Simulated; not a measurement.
# MoC (triplet): the correlation ladder at distance Mo1–C2 = 1.968 Å, def2-SVP

How much of the correlation energy of MoC (triplet) does each wave-function method recover here?

Method: def2-SVP, core rule «outside noble gas», up to 5 orbitals frozen; program: unnamed code, Gaussian basis.

To be run: UHF; CCSD(T) on ROHF; CCSD(T) on UHF; CISD; CCSDT(Q) on ROHF; CCSDT(Q) on UHF; CASSCF and MRCISD+Q, 4 electrons in 4 orbitals; CASSCF and NEVPT2, 4 electrons in 4 orbitals; CASSCF and MRCISD+Q, 10 electrons in 10 orbitals; CASSCF and NEVPT2, 10 electrons in 10 orbitals.

34 further runs of the same task are left out: 9 for a known fault of the program, 20 that didn't finish, 5 set aside as unsound or not needed.

## 1. The system

The geometry derives from a PBE0/def2-TZVP stationary point (not a proven minimum). One bond is set to the value named and the two fragments are kept rigid. No spin-orbit coupling is included. Elements past krypton take def2 core potentials.

2 atoms, charge 0, spin multiplicity 3.

Atoms are counted from 1 here; the program's logs count them from 0.

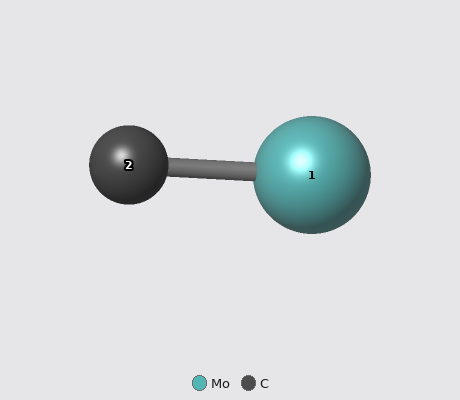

The geometry (molybdenum teal, carbon dark grey); atoms are numbered from 1 in the order of the file.

In the tables R marks a restricted open-shell determinant and U an unrestricted one; 'valence' is the active space of 10 electrons in 10 orbitals; 'pair' is the active space of 4 electrons in 4 orbitals; energies count from the table's Hartree-Fock row.

## 2. UHF

in.yaml reads:

```yaml
crystal:
  periodic: [false, false, false]
  atoms:
    - {symbol: Mo, position_ang: [0.000000, 0.000000, 0.000000]}
    - {symbol: C, position_ang: [0.000000, 0.000000, 1.968000]}
basis:
  gaussian: {orbitals: def2-SVP}
magnetization: {spin_polarized: true, initial_magnetization: 2}
hamiltonian: {xc: hf}
output: {orbitals: {seedname: orbitals}}
```

Command:

```
$ dft run in.yaml --threads 1 --pin off --events-out ev --progress --plain --max-ram 2393MiB
```

Log (excerpt; [...] marks lines left out):

```text
Functional definition: HF
  name "HF"
  cite "Fock, Z. Phys. 61, 126 (1930) doi:10.1007/BF01340294"
  parent pbe
[...]
471 factors; integrals over basis functions are off by at most 1.4e-3 eV
[...]
mean field -2863.75609273 eV, -105.2410952843 hartree, gradient 4.1e-5 eV, S^2 4.604269; 15 other end points of the search recorded, 0 dependent functions left out
reference -2863.75609273 eV, -105.2410952843 hartree; 11, 9 occupied and 34, 36 virtual orbitals, 471 factors
Total energy: -2863.75609273 eV, -105.2410952843 hartree
```

Run time: 3.8 s. Hardware: 1 thread of Arm Neoverse V1, shared host.

From the report: ⟨S²⟩ of the determinant 4.604 (pure triplet: 2.00). The determinant is far from a pure spin state, so its energy mixes those of several spin states (harmless only where they are near-degenerate, as at dissociation).

## 3. CCSD(T) on ROHF

in.yaml reads:

```yaml
crystal:
  periodic: [false, false, false]
  atoms:
    - {symbol: Mo, position_ang: [0.000000, 0.000000, 0.000000]}
    - {symbol: C, position_ang: [0.000000, 0.000000, 1.968000]}
basis:
  gaussian: {orbitals: def2-SVP}
magnetization: {spin_polarized: false, initial_magnetization: 2}
correlation: {method: ccsd_t, electrons: outside_noble_gas}
```

The command is unchanged.

Log (excerpt; [...] marks lines left out):

```text
Functional definition: HF
  name "HF"
  cite "Fock, Z. Phys. 61, 126 (1930) doi:10.1007/BF01340294"
  parent pbe
[...]
471 factors; integrals over basis functions are off by at most 1.4e-3 eV
[...]
mean field -2859.37568205 eV, -105.0801181609 hartree, gradient 6.6e-6 eV, S^2 2.000000; 38 other end points of the search recorded, 0 dependent functions left out
[...]
determinant -2859.37568205 eV, -105.0801181609 hartree, with singles and doubles -2867.81622269 eV, -105.3903023083 hartree
determinant -2859.31397752 eV, -105.0778505612 hartree, with singles and doubles -2868.03790646 eV, -105.3984490365 hartree
determinant -2859.31273479 eV, -105.0778048918 hartree, with singles and doubles -2867.95425761 eV, -105.3953749980 hartree
determinant -2859.30200329 eV, -105.0774105165 hartree, with singles and doubles -2868.13417037 eV, -105.4019866701 hartree
[...]
determinant -2859.31273479 eV, -105.0778048918 hartree, with singles and doubles -2868.30892487 eV, -105.4084087794 hartree
determinant -2859.30200329 eV, -105.0774105165 hartree, with singles and doubles -2868.33186005 eV, -105.4092516318 hartree
[...]
unrestricted determinant -2863.75609273 eV, -105.2410952843 hartree, S^2 4.6043
5 core orbitals not correlated: weight in the atoms' cores, before any rotation towards them, 0.997 or more for the frozen orbitals, at most 0.001 for the correlated occupied ones
reference -2859.30200329 eV, -105.0774105165 hartree; 6, 4 occupied and 34, 36 virtual orbitals, 471 factors
second order -8.96282337 eV of doubles, -0.03654011 eV of singles
cycle   1  -9.02984873 eV  change    8.0e-6 eV  update   4.7e-6
perturbative correction -0.61293978 eV, -0.0225251214 hartree
WARN: the results are in doubt because among natural orbitals full CI differs from the method by -0.162 eV
Total energy: -2868.94479180 eV, -105.4317764582 hartree
In doubt: among natural orbitals full CI differs from the method by -0.162 eV
```

Wall time 31 s (1 thread of Arm Neoverse V1, shared host).

From the report: correlation -9.6428 eV; T1 0.195; largest double amplitude 0.11. Mind the lines of doubt at the end of the log.

## 4. CCSD(T) on UHF

Edit in.yaml of step 3 so:

```diff
@@ -7,3 +7,3 @@
   gaussian: {orbitals: def2-SVP}
-magnetization: {spin_polarized: false, initial_magnetization: 2}
+magnetization: {spin_polarized: true, initial_magnetization: 2}
 correlation: {method: ccsd_t, electrons: outside_noble_gas}
```

Launched as before.

Log (excerpt; [...] marks lines left out):

```text
Functional definition: HF
  name "HF"
  cite "Fock, Z. Phys. 61, 126 (1930) doi:10.1007/BF01340294"
  parent pbe
[...]
471 factors; integrals over basis functions are off by at most 1.4e-3 eV
[...]
mean field -2863.75609273 eV, -105.2410952843 hartree, gradient 1.8e-6 eV, S^2 4.604269; 24 other end points of the search recorded, 0 dependent functions left out
determinant -2863.75609273 eV, -105.2410952843 hartree, with singles and doubles -2868.66709989 eV, -105.4215714685 hartree
determinant -2862.64410754 eV, -105.2002305822 hartree, with singles and doubles -2867.54031977 eV, -105.3801630630 hartree
determinant -2862.52060911 eV, -105.1956920987 hartree, with singles and doubles -2867.68178328 eV, -105.3853617511 hartree
determinant -2862.47521361 eV, -105.1940238448 hartree, with singles and doubles -2867.94645004 eV, -105.3950880749 hartree
[...]
determinant -2860.34086209 eV, -105.1155878732 hartree, with singles and doubles -2865.60532447 eV, -105.3090532973 hartree
determinant -2860.30442216 eV, -105.1142487305 hartree, with singles and doubles -2865.28800258 eV, -105.2973919327 hartree
determinant -2859.57565827 eV, -105.0874671516 hartree, with singles and doubles -2867.87984846 eV, -105.3926405121 hartree
5 core orbitals not correlated: weight in the atoms' cores, before any rotation towards them, 0.996 or more for the frozen orbitals, at most 0.002 for the correlated occupied ones
reference -2863.75609273 eV, -105.2410952843 hartree; 6, 4 occupied and 34, 36 virtual orbitals, 471 factors
second order -3.88050792 eV of doubles, -0.00000000 eV of singles
cycle   1  -4.91782328 eV  change   -6.8e-3 eV  update   1.3e-2
[...]
cycle  20  -5.01391793 eV  change   -6.2e-6 eV  update   1.8e-6
perturbative correction -0.31055820 eV, -0.0114128032 hartree
Total energy: -2869.08056886 eV, -105.4367661730 hartree
```

Wall time 11 s (1 thread of Arm Neoverse V1, shared host).

From the report: ⟨S²⟩ of the determinant 4.604 (pure triplet: 2.00); correlation -5.3245 eV; T1 0.102; largest double amplitude 0.11. The determinant is far from a pure spin state, so its energy mixes those of several spin states (harmless only where they are near-degenerate, as at dissociation).

## 5. CISD

in.yaml reads:

```yaml
crystal:
  periodic: [false, false, false]
  atoms:
    - {symbol: Mo, position_ang: [0.000000, 0.000000, 0.000000]}
    - {symbol: C, position_ang: [0.000000, 0.000000, 1.968000]}
basis:
  gaussian: {orbitals: def2-SVP}
magnetization: {spin_polarized: false, initial_magnetization: 2}
correlation: {active_space: {ras: {orbitals: [4, 2, 34], electrons: 10, max_holes: 2, max_particles: 2}, fixed_orbitals: true}}
```

Launched as before.

Log (excerpt; [...] marks lines left out):

```text
Functional definition: HF
  name "HF"
  cite "Fock, Z. Phys. 61, 126 (1930) doi:10.1007/BF01340294"
  parent pbe
[...]
471 factors; integrals over basis functions are off by at most 1.4e-3 eV
[...]
mean field -2859.37568205 eV, -105.0801181609 hartree, gradient 6.6e-6 eV, S^2 2.000000; 23 other end points of the search recorded, 0 dependent functions left out
reference -2859.37568205 eV, -105.0801181609 hartree; 11, 9 occupied and 34, 36 virtual orbitals, 471 factors
state -2866.57863601 eV, -105.3448218366 hartree
Total energy: -2866.57863601 eV, -105.3448218366 hartree
```

Wall time 6 s (1 thread of Arm Neoverse V1, shared host).

From the report: 43,250 determinants.

## 6. CCSDT(Q) on ROHF

Edit in.yaml of step 5 so:

```diff
@@ -8,2 +8,2 @@
 magnetization: {spin_polarized: false, initial_magnetization: 2}
-correlation: {active_space: {ras: {orbitals: [4, 2, 34], electrons: 10, max_holes: 2, max_particles: 2}, fixed_orbitals: true}}
+correlation: {method: ccsdt_q, electrons: outside_noble_gas}
```

The command is unchanged.

Log (excerpt; [...] marks lines left out):

```text
Functional definition: HF
  name "HF"
  cite "Fock, Z. Phys. 61, 126 (1930) doi:10.1007/BF01340294"
  parent pbe
[...]
805 factors; integrals over basis functions are off by at most 1.1e-7 eV
[...]
mean field -2859.37572376 eV, -105.0801196938 hartree, gradient 6.7e-6 eV, S^2 2.000000; 38 other end points of the search recorded, 0 dependent functions left out
[...]
determinant -2859.37572376 eV, -105.0801196938 hartree, with singles and doubles -2867.81625399 eV, -105.3903034585 hartree
determinant -2859.31402432 eV, -105.0778522812 hartree, with singles and doubles -2868.03795310 eV, -105.3984507505 hartree
determinant -2859.31277959 eV, -105.0778065382 hartree, with singles and doubles -2867.95426487 eV, -105.3953752649 hartree
determinant -2859.30205283 eV, -105.0774123369 hartree, with singles and doubles -2868.13418963 eV, -105.4019873775 hartree
[...]
determinant -2859.31402432 eV, -105.0778522812 hartree, with singles and doubles -2868.32164664 eV, -105.4088762959 hartree
determinant -2859.31277959 eV, -105.0778065382 hartree, with singles and doubles -2868.30893196 eV, -105.4084090398 hartree
determinant -2859.30205283 eV, -105.0774123369 hartree, with singles and doubles -2868.33187056 eV, -105.4092520178 hartree
[...]
unrestricted determinant -2863.75611131 eV, -105.2410959671 hartree, S^2 4.6043
5 core orbitals not correlated: weight in the atoms' cores, before any rotation towards them, 0.997 or more for the frozen orbitals, at most 0.001 for the correlated occupied ones
reference -2859.30205283 eV, -105.0774123369 hartree; 6, 4 occupied and 34, 36 virtual orbitals, 805 factors
second order -8.96284131 eV of doubles, -0.03653891 eV of singles
cycle   1  -6.98517584 eV  change     2.0e0 eV  update   3.3e-1
[...]
cycle  47  -9.77032177 eV  change    7.1e-7 eV  update   4.6e-7
perturbative correction -0.35667292 eV, -0.0131074879 hartree
Total energy: -2869.42904752 eV, -105.4495725275 hartree
```

Run time: 84 s. Hardware: 1 thread of Arm Neoverse V1, shared host; peak memory 0.42 GiB.

From the report: correlation -10.1270 eV; T1 0.201; largest double amplitude 0.13.

## 7. CCSDT(Q) on UHF

Edit in.yaml of step 6 so:

```diff
@@ -7,3 +7,3 @@
   gaussian: {orbitals: def2-SVP}
-magnetization: {spin_polarized: false, initial_magnetization: 2}
+magnetization: {spin_polarized: true, initial_magnetization: 2}
 correlation: {method: ccsdt_q, electrons: outside_noble_gas}
```

The command is unchanged.

Log (excerpt; [...] marks lines left out):

```text
Functional definition: HF
  name "HF"
  cite "Fock, Z. Phys. 61, 126 (1930) doi:10.1007/BF01340294"
  parent pbe
[...]
805 factors; integrals over basis functions are off by at most 1.1e-7 eV
[...]
mean field -2863.75611131 eV, -105.2410959671 hartree, gradient 2.0e-6 eV, S^2 4.604268; 25 other end points of the search recorded, 0 dependent functions left out
determinant -2863.75611131 eV, -105.2410959671 hartree, with singles and doubles -2868.66710266 eV, -105.4215715702 hartree
determinant -2862.64414021 eV, -105.2002317827 hartree, with singles and doubles -2867.54034487 eV, -105.3801639853 hartree
determinant -2862.52064423 eV, -105.1956933894 hartree, with singles and doubles -2867.68181235 eV, -105.3853628194 hartree
determinant -2862.47524722 eV, -105.1940250800 hartree, with singles and doubles -2867.94648209 eV, -105.3950892527 hartree
[...]
determinant -2860.34092322 eV, -105.1155901194 hartree, with singles and doubles -2865.60537220 eV, -105.3090550514 hartree
determinant -2860.30448049 eV, -105.1142508738 hartree, with singles and doubles -2865.28802951 eV, -105.2973929225 hartree
determinant -2859.57571065 eV, -105.0874690764 hartree, with singles and doubles -2867.87988103 eV, -105.3926417091 hartree
5 core orbitals not correlated: weight in the atoms' cores, before any rotation towards them, 0.996 or more for the frozen orbitals, at most 0.002 for the correlated occupied ones
reference -2863.75611131 eV, -105.2410959671 hartree; 6, 4 occupied and 34, 36 virtual orbitals, 805 factors
second order -3.88048220 eV of doubles, -0.00000000 eV of singles
cycle   1  -4.23488247 eV  change   -3.5e-1 eV  update   1.1e-1
[...]
cycle  51  -5.49290753 eV  change    1.6e-7 eV  update   2.0e-7
perturbative correction -0.06556121 eV, -0.0024093302 hartree
Total energy: -2869.31458006 eV, -105.4453659258 hartree
```

It took 56 s on 1 thread of Arm Neoverse V1, shared host; peak memory 0.35 GiB.

From the report: ⟨S²⟩ of the determinant 4.604 (pure triplet: 2.00); correlation -5.5585 eV; T1 0.142; largest double amplitude 0.15. The determinant is far from a pure spin state, so its energy mixes those of several spin states (harmless only where they are near-degenerate, as at dissociation).

(Continued in part 2 of 2.)
